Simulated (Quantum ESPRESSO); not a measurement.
## Band-structure run, with input and output: MnCo (part 1 of 3)

The run: band-structure run of MnCo (Pm-3m, 2 atoms in the cell). Method and program: Kohn-Sham DFT of a periodic cell, PBEsol, GBRV 1.5 PBEsol, spin-polarised (Quantum ESPRESSO 7.5).

The structure derives from a Materials Project entry.

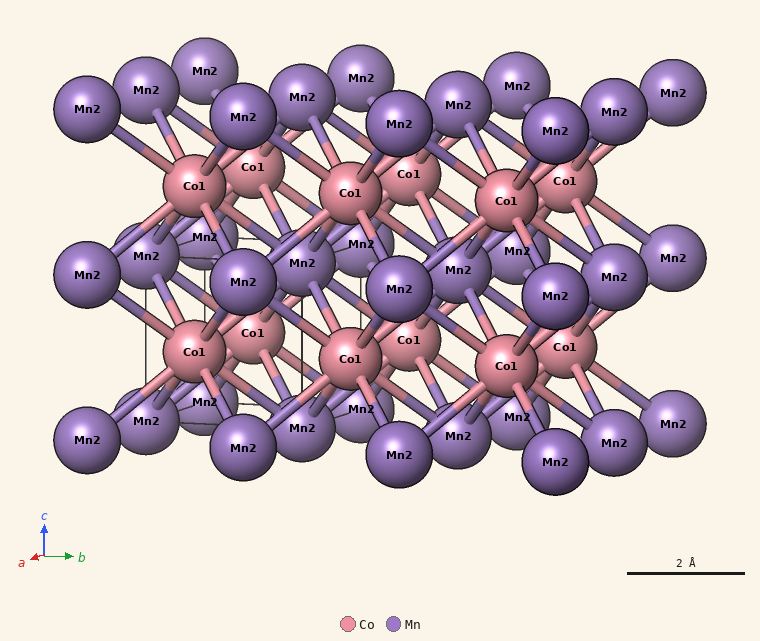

**Figure 1.** The input geometry (ball-and-stick view of the cell of the calculation, repeated 2 × 3 × 2, seen slightly off an axis; atoms are numbered from 1 in the order of the input). An atom can appear more than once, as a periodic image.

**The input**
```
&CONTROL
  calculation = 'scf'
  prefix = 'pwscf'
  outdir = './tmp'
  pseudo_dir = './pseudo'
  tprnfor = .true.
  tstress = .true.
  disk_io = 'low'
/
&SYSTEM
  ibrav = 0
  nat = 2
  ntyp = 2
  ecutwfc = 56
  ecutrho = 448
  nbnd = 27
  occupations = 'smearing'
  smearing = 'fd'
  degauss = 0.00367493
  nspin = 2
  starting_magnetization(1) = 0.1176
  starting_magnetization(2) = 0.2667
/
&ELECTRONS
  conv_thr = 4d-10
  electron_maxstep = 120
  mixing_beta = 0.3
/
ATOMIC_SPECIES
Co    58.9332 co_pbesol_v1.2.uspp.F.UPF
Mn    54.9380 mn_pbesol_v1.5.uspp.F.UPF
CELL_PARAMETERS angstrom
   2.8536000000    0.0000000000    0.0000000000
   0.0000000000    2.8536000000    0.0000000000
   0.0000000000    0.0000000000    2.8536000000
ATOMIC_POSITIONS crystal
Co     0.5000000000    0.5000000000    0.5000000000
Mn     0.0000000000    0.0000000000    0.0000000000
K_POINTS automatic
9 9 9 0 0 0
```

**File bands.in**
```
&CONTROL
  calculation = 'bands'
  prefix = 'pwscf'
  outdir = './tmp'
  pseudo_dir = './pseudo'
  disk_io = 'low'
  verbosity = 'high'
/
&SYSTEM
  ibrav = 0
  nat = 2
  ntyp = 2
  ecutwfc = 56
  ecutrho = 448
  nbnd = 27
  occupations = 'smearing'
  smearing = 'fd'
  degauss = 0.00367493
  nspin = 2
  starting_magnetization(1) = 0.1176
  starting_magnetization(2) = 0.2667
/
&ELECTRONS
  conv_thr = 1d-08
  electron_maxstep = 120
  mixing_beta = 0.3
  diago_full_acc = .true.
  startingwfc = 'random'
/
ATOMIC_SPECIES
Co    58.9332 co_pbesol_v1.2.uspp.F.UPF
Mn    54.9380 mn_pbesol_v1.5.uspp.F.UPF
CELL_PARAMETERS angstrom
   2.8536000000    0.0000000000    0.0000000000
   0.0000000000    2.8536000000    0.0000000000
   0.0000000000    0.0000000000    2.8536000000
ATOMIC_POSITIONS crystal
Co     0.5000000000    0.5000000000    0.5000000000
Mn     0.0000000000    0.0000000000    0.0000000000
K_POINTS crystal
60
 0.0000000000  0.0000000000  0.0000000000 1
 0.0000000000  0.0714285714  0.0000000000 1
 0.0000000000  0.1428571429  0.0000000000 1
 0.0000000000  0.2142857143  0.0000000000 1
 0.0000000000  0.2857142857  0.0000000000 1
 0.0000000000  0.3571428571  0.0000000000 1
 0.0000000000  0.4285714286  0.0000000000 1
 0.0000000000  0.5000000000  0.0000000000 1
 0.0714285714  0.5000000000  0.0000000000 1
 0.1428571429  0.5000000000  0.0000000000 1
 0.2142857143  0.5000000000  0.0000000000 1
 0.2857142857  0.5000000000  0.0000000000 1
 0.3571428571  0.5000000000  0.0000000000 1
 0.4285714286  0.5000000000  0.0000000000 1
 0.5000000000  0.5000000000  0.0000000000 1
 0.4545454545  0.4545454545  0.0000000000 1
 0.4090909091  0.4090909091  0.0000000000 1
 0.3636363636  0.3636363636  0.0000000000 1
 0.3181818182  0.3181818182  0.0000000000 1
 0.2727272727  0.2727272727  0.0000000000 1
 0.2272727273  0.2272727273  0.0000000000 1
 0.1818181818  0.1818181818  0.0000000000 1
 0.1363636364  0.1363636364  0.0000000000 1
 0.0909090909  0.0909090909  0.0000000000 1
 0.0454545455  0.0454545455  0.0000000000 1
 0.0000000000  0.0000000000  0.0000000000 1
 0.0357142857  0.0357142857  0.0357142857 1
 0.0714285714  0.0714285714  0.0714285714 1
 0.1071428571  0.1071428571  0.1071428571 1
 0.1428571429  0.1428571429  0.1428571429 1
 0.1785714286  0.1785714286  0.1785714286 1
 0.2142857143  0.2142857143  0.2142857143 1
 0.2500000000  0.2500000000  0.2500000000 1
 0.2857142857  0.2857142857  0.2857142857 1
 0.3214285714  0.3214285714  0.3214285714 1
 0.3571428571  0.3571428571  0.3571428571 1
 0.3928571429  0.3928571429  0.3928571429 1
 0.4285714286  0.4285714286  0.4285714286 1
 0.4642857143  0.4642857143  0.4642857143 1
 0.5000000000  0.5000000000  0.5000000000 1
 0.4545454545  0.5000000000  0.4545454545 1
 0.4090909091  0.5000000000  0.4090909091 1
 0.3636363636  0.5000000000  0.3636363636 1
 0.3181818182  0.5000000000  0.3181818182 1
 0.2727272727  0.5000000000  0.2727272727 1
 0.2272727273  0.5000000000  0.2272727273 1
 0.1818181818  0.5000000000  0.1818181818 1
 0.1363636364  0.5000000000  0.1363636364 1
 0.0909090909  0.5000000000  0.0909090909 1
 0.0454545455  0.5000000000  0.0454545455 1
 0.0000000000  0.5000000000  0.0000000000 1
 0.5000000000  0.5000000000  0.0000000000 1
 0.5000000000  0.5000000000  0.0625000000 1
 0.5000000000  0.5000000000  0.1250000000 1
 0.5000000000  0.5000000000  0.1875000000 1
 0.5000000000  0.5000000000  0.2500000000 1
 0.5000000000  0.5000000000  0.3125000000 1
 0.5000000000  0.5000000000  0.3750000000 1
 0.5000000000  0.5000000000  0.4375000000 1
 0.5000000000  0.5000000000  0.5000000000 1
```

Machine: 2 threads of Arm Neoverse V2, 24 GiB of memory available, shared host.

Command:
```bash
OMP_NUM_THREADS=1 mpirun -n 2 pw.x -nk 2 -in pw.in > pw.out
OMP_NUM_THREADS=1 mpirun -n 2 pw.x -nk 2 -in bands.in > bands.out
```

**Log**
```
This program is part of the open-source Quantum ESPRESSO suite
     for quantum simulation of materials; please cite
         "P. Giannozzi et al., J. Phys.:Condens. Matter 21 395502 (2009);
         "P. Giannozzi et al., J. Phys.:Condens. Matter 29 465901 (2017);
         "P. Giannozzi et al., J. Chem. Phys. 152 154105 (2020);
          URL
     in publications or presentations arising from this work. More details at

     Message from routine setup:
     using ibrav=0 with symmetry is DISCOURAGED, use correct ibrav instead

     K-points division:     npool     =       2
     Subspace diagonalization in iterative solution of the eigenvalue problem:
     a serial algorithm will be used

     G-vector sticks info
     --------------------
     sticks:   dense  smooth     PW     G-vecs:    dense   smooth      PW
     Sum        1041     517    161                25173     8829    1551

     Using Slab Decomposition

     bravais-lattice index     =            0
     lattice parameter (alat)  =       5.3925  a.u.
     unit-cell volume          =     156.8108 (a.u.)^3
     number of atoms/cell      =            2
     number of atomic types    =            2
     number of electrons       =        32.00
     number of Kohn-Sham states=           27
     kinetic-energy cutoff     =      56.0000  Ry
     charge density cutoff     =     448.0000  Ry
     scf convergence threshold =      4.0E-10
     mixing beta               =       0.3000
     number of iterations used =            8  plain     mixing
     Exchange-correlation= SLA  PW   PSX  PSC
                           (   1   4  10   8   0   0   0)

     celldm(1)=   5.392522  celldm(2)=   0.000000  celldm(3)=   0.000000
     celldm(4)=   0.000000  celldm(5)=   0.000000  celldm(6)=   0.000000

     crystal axes: (cart. coord. in units of alat)
               a(1) = (   1.000000   0.000000   0.000000 )
               a(2) = (   0.000000   1.000000   0.000000 )
               a(3) = (   0.000000   0.000000   1.000000 )

     reciprocal axes: (cart. coord. in units 2 pi/alat)
               b(1) = (  1.000000  0.000000  0.000000 )
               b(2) = (  0.000000  1.000000  0.000000 )
               b(3) = (  0.000000  0.000000  1.000000 )

     PseudoPot. # 1 for Co read from file:
     co_pbesol_v1.2.uspp.F.UPF
     Pseudo is Ultrasoft + core correction, Zval = 17.0
     Generated by new atomic code, or converted to UPF format
     Using radial grid of  863 points,  6 beta functions with:
                l(1) =   0
                l(2) =   0
                l(3) =   1
                l(4) =   1
                l(5) =   2
                l(6) =   2
     Q(r) pseudized with  8 coefficients,  rinner =    1.200   1.200   1.200
                                                       1.200   1.200

     PseudoPot. # 2 for Mn read from file:
     mn_pbesol_v1.5.uspp.F.UPF
     Pseudo is Ultrasoft + core correction, Zval = 15.0
     Generated by new atomic code, or converted to UPF format
     Using radial grid of  859 points,  6 beta functions with:
                l(1) =   0
                l(2) =   0
                l(3) =   1
                l(4) =   1
                l(5) =   2
                l(6) =   2
     Q(r) pseudized with  8 coefficients,  rinner =    0.950   0.950   0.950
                                                       0.950   0.950

     atomic species   valence    mass     pseudopotential
     Co               17.00    58.93320     Co( 1.00)
     Mn               15.00    54.93800     Mn( 1.00)

     Starting magnetic structure
     atomic species   magnetization
     Co              0.118
     Mn              0.267

     48 Sym. Ops., with inversion, found

   Cartesian axes

     site n.     atom                  positions (alat units)
         1        Co     tau(   1) = (   0.5000000   0.5000000   0.5000000  )
         2        Mn     tau(   2) = (   0.0000000   0.0000000   0.0000000  )

     number of k points=    35  Fermi-Dirac smearing, width (Ry)=  0.0037
                       cart. coord. in units 2pi/alat
        k(    1) = (   0.0000000   0.0000000   0.0000000), wk =   0.0013717
        k(    2) = (   0.0000000   0.0000000   0.1111111), wk =   0.0082305
        k(    3) = (   0.0000000   0.0000000   0.2222222), wk =   0.0082305
        k(    4) = (   0.0000000   0.0000000   0.3333333), wk =   0.0082305
        k(    5) = (   0.0000000   0.0000000   0.4444444), wk =   0.0082305
        k(    6) = (   0.0000000   0.1111111   0.1111111), wk =   0.0164609
        k(    7) = (   0.0000000   0.1111111   0.2222222), wk =   0.0329218
        k(    8) = (   0.0000000   0.1111111   0.3333333), wk =   0.0329218
        k(    9) = (   0.0000000   0.1111111   0.4444444), wk =   0.0329218
        k(   10) = (   0.0000000   0.2222222   0.2222222), wk =   0.0164609
        k(   11) = (   0.0000000   0.2222222   0.3333333), wk =   0.0329218
        k(   12) = (   0.0000000   0.2222222   0.4444444), wk =   0.0329218
        k(   13) = (   0.0000000   0.3333333   0.3333333), wk =   0.0164609
        k(   14) = (   0.0000000   0.3333333   0.4444444), wk =   0.0329218
        k(   15) = (   0.0000000   0.4444444   0.4444444), wk =   0.0164609
        k(   16) = (   0.1111111   0.1111111   0.1111111), wk =   0.0109739
        k(   17) = (   0.1111111   0.1111111   0.2222222), wk =   0.0329218
        k(   18) = (   0.1111111   0.1111111   0.3333333), wk =   0.0329218
        k(   19) = (   0.1111111   0.1111111   0.4444444), wk =   0.0329218
        k(   20) = (   0.1111111   0.2222222   0.2222222), wk =   0.0329218
        k(   21) = (   0.1111111   0.2222222   0.3333333), wk =   0.0658436
        k(   22) = (   0.1111111   0.2222222   0.4444444), wk =   0.0658436
        k(   23) = (   0.1111111   0.3333333   0.3333333), wk =   0.0329218
        k(   24) = (   0.1111111   0.3333333   0.4444444), wk =   0.0658436
        k(   25) = (   0.1111111   0.4444444   0.4444444), wk =   0.0329218
        k(   26) = (   0.2222222   0.2222222   0.2222222), wk =   0.0109739
        k(   27) = (   0.2222222   0.2222222   0.3333333), wk =   0.0329218
        k(   28) = (   0.2222222   0.2222222   0.4444444), wk =   0.0329218
        k(   29) = (   0.2222222   0.3333333   0.3333333), wk =   0.0329218
        k(   30) = (   0.2222222   0.3333333   0.4444444), wk =   0.0658436
        k(   31) = (   0.2222222   0.4444444   0.4444444), wk =   0.0329218
        k(   32) = (   0.3333333   0.3333333   0.3333333), wk =   0.0109739
        k(   33) = (   0.3333333   0.3333333   0.4444444), wk =   0.0329218
        k(   34) = (   0.3333333   0.4444444   0.4444444), wk =   0.0329218
        k(   35) = (   0.4444444   0.4444444   0.4444444), wk =   0.0109739

     Dense  grid:    25173 G-vectors     FFT dimensions: (  40,  40,  40)

     Smooth grid:     8829 G-vectors     FFT dimensions: (  25,  25,  25)

     Check: negative core charge=   -0.000043
     Generating pointlists ...
     new r_m :   0.3572 (alat units)  1.9264 (a.u.) for type    1
     new r_m :   0.3572 (alat units)  1.9264 (a.u.) for type    2

     Initial potential from superposition of free atoms

     starting charge      30.4999, renormalised to      32.0000
     Starting wfcs are   26 randomized atomic wfcs +    1 random wfcs

     Self-consistent Calculation

     iteration #  1     ecut=    56.00 Ry     beta= 0.30
     Davidson diagonalization with overlap
     ethr =  1.00E-02,  avg # of iterations =  4.6

     total energy              =    -505.91373829 Ry
     estimated scf accuracy    <      11.54546723 Ry

     total magnetization       =     3.38 Bohr mag/cell
     absolute magnetization    =     3.39 Bohr mag/cell

     iteration #  2     ecut=    56.00 Ry     beta= 0.30
     Davidson diagonalization with overlap
     ethr =  1.00E-02,  avg # of iterations =  2.1

     total energy              =    -508.06213887 Ry
     estimated scf accuracy    <      19.27597556 Ry

     total magnetization       =     1.12 Bohr mag/cell
     absolute magnetization    =     1.18 Bohr mag/cell

     iteration #  3     ecut=    56.00 Ry     beta= 0.30
     Davidson diagonalization with overlap
     ethr =  1.00E-02,  avg # of iterations =  1.8

     total energy              =    -509.32571783 Ry
     estimated scf accuracy    <       0.06142288 Ry

     total magnetization       =     4.22 Bohr mag/cell
     absolute magnetization    =     4.26 Bohr mag/cell

     iteration #  4     ecut=    56.00 Ry     beta= 0.30
     Davidson diagonalization with overlap
     ethr =  1.92E-04,  avg # of iterations =  2.3

     total energy              =    -509.34131675 Ry
     estimated scf accuracy    <       0.01284721 Ry

     total magnetization       =     4.09 Bohr mag/cell
     absolute magnetization    =     4.15 Bohr mag/cell

     iteration #  5     ecut=    56.00 Ry     beta= 0.30
     Davidson diagonalization with overlap
     ethr =  4.01E-05,  avg # of iterations =  2.6

     total energy              =    -509.33768511 Ry
     estimated scf accuracy    <       0.09527282 Ry

     total magnetization       =     4.11 Bohr mag/cell
     absolute magnetization    =     4.22 Bohr mag/cell

     iteration #  6     ecut=    56.00 Ry     beta= 0.30
     Davidson diagonalization with overlap
     ethr =  4.01E-05,  avg # of iterations =  1.0

     total energy              =    -509.34312294 Ry
     estimated scf accuracy    <       0.00717642 Ry

     total magnetization       =     4.05 Bohr mag/cell
     absolute magnetization    =     4.15 Bohr mag/cell

     iteration #  7     ecut=    56.00 Ry     beta= 0.30
     Davidson diagonalization with overlap
     ethr =  2.24E-05,  avg # of iterations =  1.2

     total energy              =    -509.34372714 Ry
     estimated scf accuracy    <       0.01617765 Ry

     total magnetization       =     4.05 Bohr mag/cell
     absolute magnetization    =     4.17 Bohr mag/cell

     iteration #  8     ecut=    56.00 Ry     beta= 0.30
     Davidson diagonalization with overlap
     ethr =  2.24E-05,  avg # of iterations =  1.0

     total energy              =    -509.34471014 Ry
     estimated scf accuracy    <       0.00021001 Ry

     total magnetization       =     4.03 Bohr mag/cell
     absolute magnetization    =     4.15 Bohr mag/cell

     iteration #  9     ecut=    56.00 Ry     beta= 0.30
     Davidson diagonalization with overlap
     ethr =  6.56E-07,  avg # of iterations =  1.6
```

Timing: the PBEsol band structure behind this (2 atoms in its input) took 34 s (wall time) on 2 MPI ranks of Arm Neoverse V2. The machine was shared with other jobs, which can slow a run.
